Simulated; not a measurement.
# Majority and minority bands of VPt₃

VPt₃ in the tetragonal space group I4/mmm, a = 3.861 Å and c = 7.824 Å. Its bands are unfolded onto a lattice whose cell is four times smaller. The run ends with a net moment of 1.0 μB a cell. Taken from an r²SCAN calculation by the program (a plane-wave cutoff of 500 eV and 12 × 12 × 12 k-points). Zero is the Fermi level.

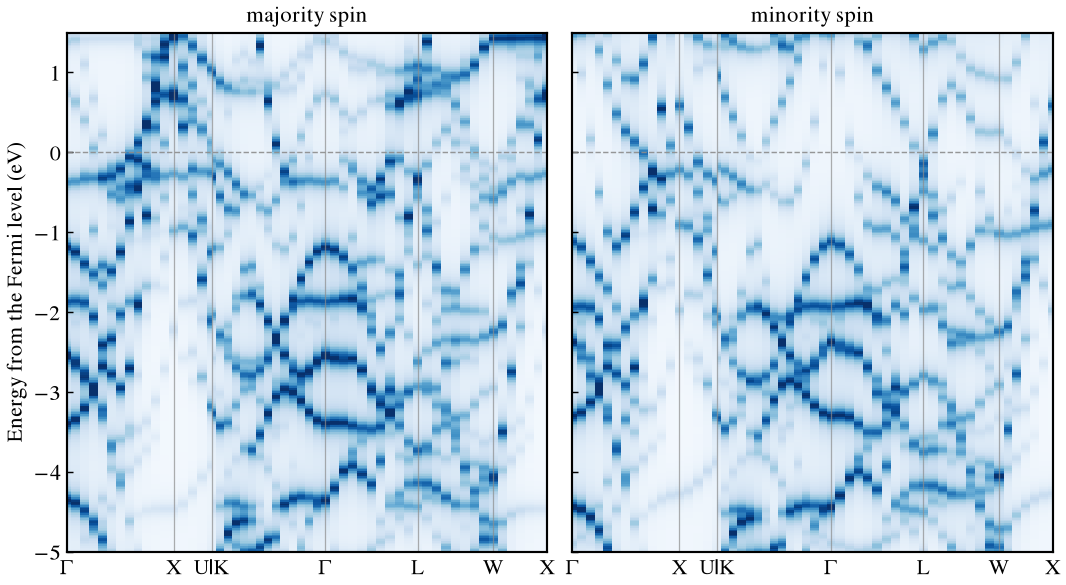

Both spins have states at or near the Fermi level along this path. The state was reached from one start with parallel moments; other magnetic orders weren't compared here. r²SCAN tends to exaggerate moments in metals, and gives one to some in which none is measured. For this picture levels are drawn 120 meV wide (full width at half height); dark means much weight. The run has no spin–orbit coupling, which matters for Pt.

The run (SCF, states at listed k-points, bands and DOS, r2SCAN, spin-polarised, VPt3, 4 atoms, k-mesh 12×12×12, cutoff 500 eV, dense mesh 18×18×18) took 73 s on 4 threads of Intel Xeon Platinum 8375C at 2.90GHz (Ice Lake), shared host.
